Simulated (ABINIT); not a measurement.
# The band structure of RbCl

RbCl in the cubic space group Fm3̄m, a = 6.579 Å. The plot shows bands calculated in ABINIT with the PBE functional (a plane-wave cutoff of 680 eV). Dots are the computed points. Zero is the top of the valence band.

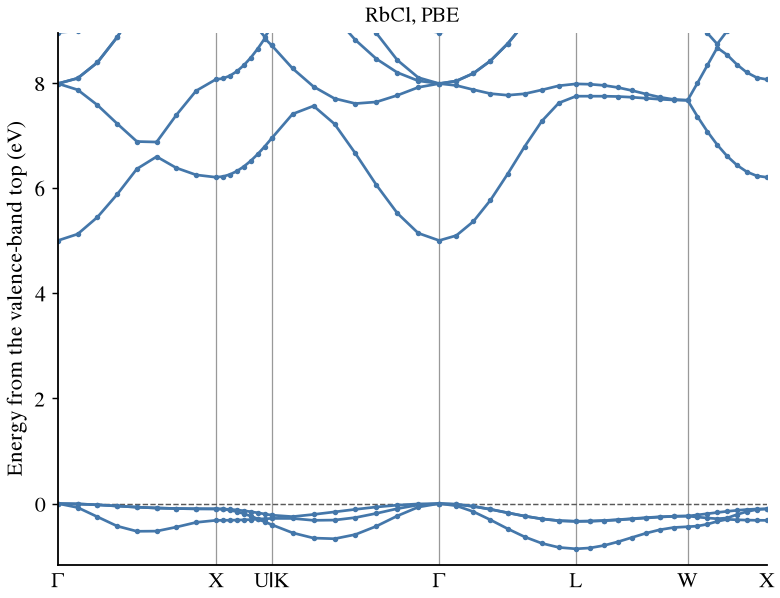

**Where on the path does the valence band peak?** At Γ.

**Where does the lowest empty state lie?** At Γ.

**Is the gap on this path direct, and how large is it?** Direct, 5.00 eV.

Gaps from PBE tend to fall short of measured ones, often by a third or more.

Wall times in the study that this comes from, which may hold more runs than are used here (ABINIT, PBE, RbCl, 2 atoms, cutoff 25 Ha), all on 4 MPI ranks of Arm Neoverse V2, shared host:

| run | k-mesh | wall time |
| --- | --- | --- |
| SCF | 6×6×6 | 5.7 s |
| bands | – | 9.8 s |

Each time is that of one step. Some steps read the files of earlier runs, which need not all be listed here.
